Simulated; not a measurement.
# InF3 (R-3c): the host for defect calculations, part 2 of 2

Aim: the runs on the perfect crystal InF3 (R-3c) that a defect calculation needs first.

Plane-wave PAW DFT, PBEsol; relaxation of the host's cell and atoms (the session's first sound run).

So far. Step 3 (Dielectric tensors of the host): The principal values of the electronic dielectric tensor are 2.34, 2.34 and 2.39. The principal values of the static dielectric tensor are 6.02, 6.02 and 6.89.

### 4. Defect free supercell relaxed from displaced atoms

This step: plane-wave PAW DFT, PBEsol; relaxation of the defect-free supercell from random displacements, a test of the host's stability.

System of this step: InF3 (R-3c). The cell holds 64 atoms: 16 In and 48 F. Its edges and angles: a = 11.500 Å, b = 11.500 Å, c = 11.500 Å, α = 55.9°, β = 55.9°, γ = 55.9°.

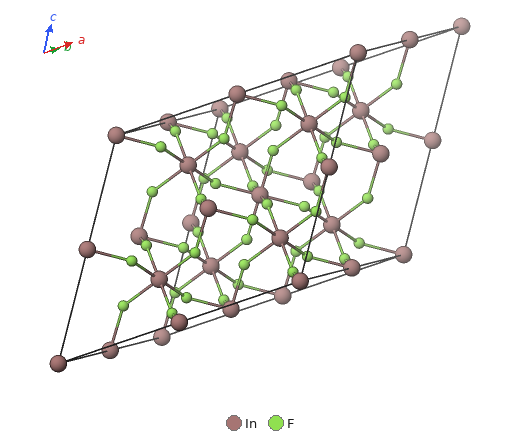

The cell of this step (indium brown, fluorine green). Bonds to atoms that aren't drawn are left out. Some periodic images of atoms are drawn too.

pristine.rattled/input.yaml

```yaml
crystal:
  lattice:
    - [5.3935393571, 3.1139613997, 9.6680045592]
    - [-5.3935393571, 3.1139613997, 9.6680045592]
    - [0.0, -6.2279227994, 9.6680045592]
  atoms:
    - { symbol: In, position: [0.0, 0.0, 0.0] }
    - { symbol: In, position: [0.25, 0.25, 0.25] }
    - { symbol: F, position: [0.4366703415, 0.125, 0.3133296585] }
    - { symbol: F, position: [0.125, 0.3133296585, 0.4366703415] }
    - { symbol: F, position: [0.1866703415, 0.0633296585, 0.375] }
    - { symbol: F, position: [0.375, 0.1866703415, 0.0633296585] }
    - { symbol: F, position: [0.0633296585, 0.375, 0.1866703415] }
    - { symbol: F, position: [0.3133296585, 0.4366703415, 0.125] }
    - { symbol: In, position: [0.0, 0.0, 0.5] }
    - { symbol: In, position: [0.25, 0.25, 0.75] }
    - { symbol: F, position: [0.4366703415, 0.125, 0.8133296585] }
    - { symbol: F, position: [0.125, 0.3133296585, 0.9366703415] }
    - { symbol: F, position: [0.1866703415, 0.0633296585, 0.875] }
    - { symbol: F, position: [0.375, 0.1866703415, 0.5633296585] }
    - { symbol: F, position: [0.0633296585, 0.375, 0.6866703415] }
    - { symbol: F, position: [0.3133296585, 0.4366703415, 0.625] }
    - { symbol: In, position: [0.0, 0.5, 0.0] }
    - { symbol: In, position: [0.25, 0.75, 0.25] }
    - { symbol: F, position: [0.4366703415, 0.625, 0.3133296585] }
    - { symbol: F, position: [0.125, 0.8133296585, 0.4366703415] }
    - { symbol: F, position: [0.1866703415, 0.5633296585, 0.375] }
    - { symbol: F, position: [0.375, 0.6866703415, 0.0633296585] }
    - { symbol: F, position: [0.0633296585, 0.875, 0.1866703415] }
    - { symbol: F, position: [0.3133296585, 0.9366703415, 0.125] }
    - { symbol: In, position: [0.0, 0.5, 0.5] }
    - { symbol: In, position: [0.25, 0.75, 0.75] }
    - { symbol: F, position: [0.4366703415, 0.625, 0.8133296585] }
    - { symbol: F, position: [0.125, 0.8133296585, 0.9366703415] }
    - { symbol: F, position: [0.1866703415, 0.5633296585, 0.875] }
    - { symbol: F, position: [0.375, 0.6866703415, 0.5633296585] }
    - { symbol: F, position: [0.0633296585, 0.875, 0.6866703415] }
    - { symbol: F, position: [0.3133296585, 0.9366703415, 0.625] }
    - { symbol: In, position: [0.5, 0.0, 0.0] }
    - { symbol: In, position: [0.75, 0.25, 0.25] }
    - { symbol: F, position: [0.9366703415, 0.125, 0.3133296585] }
    - { symbol: F, position: [0.625, 0.3133296585, 0.4366703415] }
    - { symbol: F, position: [0.6866703415, 0.0633296585, 0.375] }
    - { symbol: F, position: [0.875, 0.1866703415, 0.0633296585] }
    - { symbol: F, position: [0.5633296585, 0.375, 0.1866703415] }
    - { symbol: F, position: [0.8133296585, 0.4366703415, 0.125] }
    - { symbol: In, position: [0.5, 0.0, 0.5] }
    - { symbol: In, position: [0.75, 0.25, 0.75] }
    - { symbol: F, position: [0.9366703415, 0.125, 0.8133296585] }
    - { symbol: F, position: [0.625, 0.3133296585, 0.9366703415] }
    - { symbol: F, position: [0.6866703415, 0.0633296585, 0.875] }
    - { symbol: F, position: [0.875, 0.1866703415, 0.5633296585] }
    - { symbol: F, position: [0.5633296585, 0.375, 0.6866703415] }
    - { symbol: F, position: [0.8133296585, 0.4366703415, 0.625] }
    - { symbol: In, position: [0.5, 0.5, 0.0] }
    - { symbol: In, position: [0.75, 0.75, 0.25] }
    - { symbol: F, position: [0.9366703415, 0.625, 0.3133296585] }
    - { symbol: F, position: [0.625, 0.8133296585, 0.4366703415] }
    - { symbol: F, position: [0.6866703415, 0.5633296585, 0.375] }
    - { symbol: F, position: [0.875, 0.6866703415, 0.0633296585] }
    - { symbol: F, position: [0.5633296585, 0.875, 0.1866703415] }
    - { symbol: F, position: [0.8133296585, 0.9366703415, 0.125] }
    - { symbol: In, position: [0.5, 0.5, 0.5] }
    - { symbol: In, position: [0.75, 0.75, 0.75] }
    - { symbol: F, position: [0.9366703415, 0.625, 0.8133296585] }
    - { symbol: F, position: [0.625, 0.8133296585, 0.9366703415] }
    - { symbol: F, position: [0.6866703415, 0.5633296585, 0.875] }
    - { symbol: F, position: [0.875, 0.6866703415, 0.5633296585] }
    - { symbol: F, position: [0.5633296585, 0.875, 0.6866703415] }
    - { symbol: F, position: [0.8133296585, 0.9366703415, 0.625] }
basis:
  ecutwfc: 420
  xc_grid: 2
hamiltonian:
  xc: pbesol
kpoints:
  mp_grid: { grid: [1, 1, 1], shift: [0.25, 0.25, 0.25] }
scf:
  occupations: { method: fermi_dirac, width: 0.01 }
  max_iter: 80
output:
  forces: true
relax:
  f_tol: 0.01
  max_steps: 120
  random_displacement: { amplitude: 0.08, seed: 902 }
checkpoint:
  write: "../pristine.rattled.run"
  compress: false
  write_wavefunctions: false
  write_every: 100000
```

The run is started by

```console
> dft run input.yaml --threads 4 --pin off --max-ram 7536MiB --backend cpu --events-out ev --progress --plain --runs-dir out
```

Numbers of over 12 decimals in the logs are rounded to 6 here.

The log of the run:

```text
[...]
Crystal: 64 atoms, lattice volume = 974.261 Å³
Basis set: ecut = 420 eV, 19017 PW (Γ), exchange–correlation on 160×160×160 points (8 copies of the dense FFT grid, shifted against one another)
Bands: 336, of which v1, the nominal top of the filled ones, is band 272 counted from 1 (271 counted from 0)
Symmetry: 1 space group operations
k-points: 1
[...]
SCF iter   1: F=—  HF=-126851.273242 eV  |F-HF|=—  |Δ(HF+E_count)|=         —  Δρ=1.35e-2  dr2=1.06e0  ethr=1.77e-3  ⟨swp⟩=6.0  Hψ=1300  notcnv=0
[...]
SCF iter   7: F=-126850.971263 eV  HF=-126850.971264 eV  |F-HF|=3.78e-7  |Δ(HF+E_count)|=   5.27e-6  Δρ=1.21e-5  dr2=9.93e-7  ethr=4.60e-10  ⟨swp⟩=4.0  Hψ=885  notcnv=0
SCF 1 converged in 7 iterations: F = -126850.971263 eV  dr2 = 9.93e-7
[...]
relax step   1: F+E_penalty+E_count = -126850.97126321 eV  Δ(F+E_penalty+E_count) = +0.000e0 eV  max|allowed force component| = 2.372e0 eV/Å  Δτ_max = 0.0000 Å  (7 SCF iters, dr2 threshold 2.50e-6 eV, accepted)
[...]
relax step   2: F+E_penalty+E_count = -126852.85370736 eV  Δ(F+E_penalty+E_count) = -1.882e0 eV  max|allowed force component| = 9.245e-1 eV/Å  Δτ_max = 0.0880 Å  (7 SCF iters, dr2 threshold 1.00e-4 eV, accepted)
relax step   3: F+E_penalty+E_count = -126853.15666335 eV  Δ(F+E_penalty+E_count) = -3.030e-1 eV  max|allowed force component| = 9.957e-3 eV/Å  Δτ_max = 0.0809 Å  (6 SCF iters, dr2 threshold 5.34e-5 eV, accepted)
[...]
SCF iter   5: F=-126853.156680 eV  HF=-126853.156680 eV  |F-HF|=1.59e-8  |Δ(HF+E_count)|=   9.00e-8  Δρ=9.45e-7  dr2=1.46e-8  ethr=1.84e-11  ⟨swp⟩=2.0  Hψ=1123  notcnv=0
SCF 4 converged in 5 iterations: F = -126853.156680 eV  dr2 = 1.46e-8
relax step   4: F+E_penalty+E_count = -126853.15667955 eV  Δ(F+E_penalty+E_count) = -1.620e-5 eV  max|allowed force component| = 9.911e-3 eV/Å  Δτ_max = 0.0000 Å  (5 SCF iters, accepted)
SCF converged after 5 iterations
Free energy (F): -126853.156680 eV
[...]
Internal energy: -126853.156680 eV  (E = F + TS)
E sigma→0 (E₀):  -126853.156680 eV
Fermi energy:    3.094668 eV
[...]
--- Forces (eV/Å), atoms counted from 1 ---
  atom   1  In     0.00563356     0.00693753    -0.00249442
  atom   2  In     0.00224126     0.00373869    -0.00003476
  atom   3  F      0.00009654    -0.00505068    -0.00652507
  atom   4  F     -0.00309982    -0.00201812     0.00179462
  atom   5  F      0.00153263    -0.00144157    -0.00117484
  atom   6  F      0.00434724    -0.00243560     0.00297218
  atom   7  F      0.00024853    -0.00125987    -0.00366217
  atom   8  F      0.00035049    -0.00187942    -0.00396435
  atom   9  In    -0.00421535    -0.00011615     0.00327843
  atom  10  In     0.00722591    -0.00721063     0.00916582
  atom  11  F     -0.00072848    -0.00435717     0.00200176
  atom  12  F     -0.00612275    -0.00243709     0.00756558
  atom  13  F     -0.00033855     0.00319206     0.00229961
  atom  14  F      0.00280436     0.00315791     0.00367175
  atom  15  F     -0.00147489    -0.00012046    -0.00510055
  atom  16  F      0.00030724     0.00507853     0.00467774
  atom  17  In     0.00570645     0.00209738    -0.00750904
  atom  18  In    -0.00712015    -0.00723126    -0.00440212
  atom  19  F     -0.00231716     0.00284537    -0.00087095
  atom  20  F     -0.00236904    -0.00075838    -0.00854608
  atom  21  F      0.00331816     0.00696803     0.00285070
  atom  22  F     -0.00318158     0.00353987    -0.00263613
  atom  23  F     -0.00478538    -0.00759036     0.00549962
  atom  24  F      0.00023123     0.00086381     0.00144610
  atom  25  In     0.00150494     0.00195615    -0.00066344
  atom  26  In     0.00819472     0.00270267     0.00228187
  atom  27  F      0.00004581    -0.00015348    -0.00696766
  atom  28  F      0.00333027    -0.00013329     0.00547313
  atom  29  F      0.00231113    -0.00071859    -0.00116649
  atom  30  F     -0.00572974     0.00357931     0.00124163
  atom  31  F     -0.00226963    -0.00568680    -0.00746475
  atom  32  F      0.00389138    -0.00610323     0.00294155
  atom  33  In    -0.00140971     0.00702587    -0.00477406
  atom  34  In     0.00988962    -0.00301022     0.00022656
  atom  35  F      0.00257473    -0.00230592     0.00030175
  atom  36  F     -0.00639568    -0.00052368     0.00777202
  atom  37  F      0.00338333     0.00175632    -0.00632145
  atom  38  F     -0.00300683    -0.00021614    -0.00117771
  atom  39  F     -0.00531718     0.00105963    -0.00991216
  atom  40  F      0.00383551     0.00141820     0.00083171
[...]
atom  53  F     -0.00291187     0.00048930     0.00008511
  atom  54  F     -0.00610328    -0.00625961     0.00130147
  atom  55  F      0.00341510    -0.00167003     0.00246610
  atom  56  F     -0.00265302    -0.00030463    -0.00265427
  atom  57  In    -0.00335880    -0.00388061    -0.00583002
  atom  58  In    -0.00430671     0.00532564    -0.00683934
  atom  59  F      0.00695911     0.00839803     0.00326188
  atom  60  F     -0.00282208    -0.00247123    -0.00375338
  atom  61  F      0.00448625     0.00159708    -0.00769859
  atom  62  F      0.00483498     0.00643427     0.00308541
  atom  63  F      0.00590216    -0.00424214     0.00174296
  atom  64  F     -0.00816613    -0.00311181    -0.00153813
  max |Σ_I F_I| component: 1.50e-4 eV/Å
--- Relaxed structure (4 steps of the walk, 4 accepted, 0 SCFs on fresh bases) ---
  F+E_penalty+E_count = -126853.15667955 eV   max|allowed force component| = 9.911e-3 eV/Å
  atoms:
    - { symbol: In, position: [-0.001421, 0.001267, -0.000413] }
    - { symbol: In, position: [0.248751, 0.251870, 0.249118] }
    - { symbol: F, position: [0.435770, 0.127383, 0.311852] }
    - { symbol: F, position: [0.123474, 0.315008, 0.435911] }
    - { symbol: F, position: [0.185788, 0.065085, 0.373693] }
    - { symbol: F, position: [0.373199, 0.188784, 0.062247] }
    - { symbol: F, position: [0.062090, 0.376932, 0.185759] }
    - { symbol: F, position: [0.311895, 0.438632, 0.124163] }
    - { symbol: In, position: [-0.000679, 0.001448, 0.498666] }
    - { symbol: In, position: [0.248279, 0.251540, 0.749007] }
    - { symbol: F, position: [0.434990, 0.126586, 0.812451] }
    - { symbol: F, position: [0.123441, 0.314859, 0.935706] }
    - { symbol: F, position: [0.185224, 0.064661, 0.874237] }
    - { symbol: F, position: [0.372768, 0.188219, 0.562462] }
    - { symbol: F, position: [0.061351, 0.376887, 0.686087] }
    - { symbol: F, position: [0.312051, 0.437884, 0.624079] }
    - { symbol: In, position: [-0.001260, 0.501463, -0.000811] }
    - { symbol: In, position: [0.249205, 0.750891, 0.249363] }
    - { symbol: F, position: [0.435879, 0.625683, 0.312668] }
    - { symbol: F, position: [0.124917, 0.814504, 0.435777] }
    - { symbol: F, position: [0.184518, 0.565013, 0.374979] }
    - { symbol: F, position: [0.374217, 0.687565, 0.062861] }
    - { symbol: F, position: [0.062740, 0.875730, 0.185685] }
    - { symbol: F, position: [0.311905, 0.937984, 0.124342] }
    - { symbol: In, position: [-0.002053, 0.501635, 0.499469] }
    - { symbol: In, position: [0.248791, 0.751550, 0.749124] }
    - { symbol: F, position: [0.435341, 0.627205, 0.812576] }
    - { symbol: F, position: [0.123207, 0.814993, 0.935710] }
    - { symbol: F, position: [0.185317, 0.564989, 0.873970] }
    - { symbol: F, position: [0.374183, 0.687309, 0.562993] }
    - { symbol: F, position: [0.062458, 0.877069, 0.685347] }
    - { symbol: F, position: [0.312030, 0.938388, 0.623267] }
    - { symbol: In, position: [0.498119, 0.001922, -0.000728] }
    - { symbol: In, position: [0.748798, 0.251536, 0.249280] }
    - { symbol: F, position: [0.935829, 0.126497, 0.312123] }
    - { symbol: F, position: [0.623820, 0.314005, 0.436421] }
    - { symbol: F, position: [0.685243, 0.064959, 0.374696] }
    - { symbol: F, position: [0.873881, 0.187917, 0.062828] }
    - { symbol: F, position: [0.562345, 0.376423, 0.185814] }
    - { symbol: F, position: [0.811871, 0.438300, 0.124682] }
    - { symbol: In, position: [0.498704, 0.001539, 0.498949] }
    - { symbol: In, position: [0.748899, 0.250901, 0.749263] }
    - { symbol: F, position: [0.935297, 0.126841, 0.812802] }
    - { symbol: F, position: [0.623342, 0.314596, 0.935806] }
    - { symbol: F, position: [0.685322, 0.064426, 0.874445] }
    - { symbol: F, position: [0.873942, 0.188007, 0.562283] }
    - { symbol: F, position: [0.562190, 0.375935, 0.686067] }
    - { symbol: F, position: [0.811410, 0.438104, 0.624327] }
    - { symbol: In, position: [0.499004, 0.501160, -0.000872] }
    - { symbol: In, position: [0.748551, 0.751364, 0.248951] }
    - { symbol: F, position: [0.935033, 0.626392, 0.312542] }
    - { symbol: F, position: [0.623514, 0.815064, 0.435457] }
    - { symbol: F, position: [0.685541, 0.564488, 0.374014] }
    - { symbol: F, position: [0.873959, 0.688410, 0.062044] }
    - { symbol: F, position: [0.561693, 0.876715, 0.185835] }
    - { symbol: F, position: [0.811943, 0.937999, 0.124526] }
    - { symbol: In, position: [0.498971, 0.500875, 0.499436] }
    - { symbol: In, position: [0.748306, 0.751793, 0.749380] }
    - { symbol: F, position: [0.934774, 0.626404, 0.812990] }
    - { symbol: F, position: [0.623680, 0.815276, 0.935813] }
    - { symbol: F, position: [0.685233, 0.564947, 0.874706] }
    - { symbol: F, position: [0.872340, 0.688235, 0.562970] }
    - { symbol: F, position: [0.561697, 0.877131, 0.685783] }
    - { symbol: F, position: [0.813054, 0.937578, 0.623710] }
```

Elapsed: 1.8 min, on 4 threads of Arm Neoverse N1, shared host; peak memory 1.9 GiB.

Step by step:

```tsv
step	energy less that of the first step (eV)	largest force component (eV/Å)
1	0.0000	2.3716
2	-1.8824	0.9245
3	-2.1854	0.0100
4	-2.1854	0.0099
```

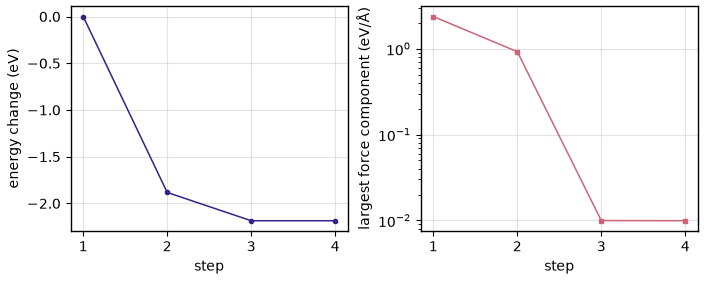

Energy and largest force along the relaxation.

The atoms that moved most (Å, from the sites as typed, ahead of the random displacement, the mean shift of all atoms taken out):

```tsv
atom	dx	dy	dz	length
F62	-0.008	-0.007	-0.008	0.013
F20	0.008	0.004	0.008	0.012
F3	-0.003	0.008	0.006	0.011
F14	-0.005	-0.002	-0.009	0.010
F64	0.009	0.005	0.000	0.010
F32	-0.001	0.007	-0.006	0.009
F21	-0.006	-0.007	0.002	0.009
F27	-0.004	0.002	0.008	0.009
```

The relaxation ends 34 meV an atom lower than the displaced start, with a largest force component of 0.0099 eV/Å.

### 5. Results

| Property | Result |
| --- | --- |
| primitive cell vectors, lengths | 5.750, 5.750, 5.750 Å |
| electronic dielectric constant | (2.34, 2.34, 2.39) along x, y and z |
| static dielectric constant | (6.02, 6.02, 6.89) along x, y and z |
| gap on the k-mesh of the response run (PBEsol) | 4.17 eV |
| symmetric supercell less the displaced and relaxed one | -0.001 eV |

What this shows: Step 4: The energy fell by 2.185 eV from the randomly displaced start; against the sites as typed, F62 ends farthest off, by 0.01 Å, once the mean shift is taken out. The displaced cell ends within 0.01 eV of the symmetric one, so no lower structure shows in this supercell. The k-mesh can miss the band edges, so this gap is an upper bound at this level. All at zero temperature.

[Logs are printed without paths, hosts, clocks, repeated set-up lines and the standing remarks that a program may print on its own settings, such as how far it seeks lower states.]

[Hosts, paths, dates, database ids (printed as entryN), source tags and the programs' standing remarks are cut or masked in the printed files.]

[Runs of the host that timed out are not shown.]

[For some hosts the program warned that the k-mesh of the response run may be too coarse for force constants and the static dielectric constant; such warnings are not always shown.]
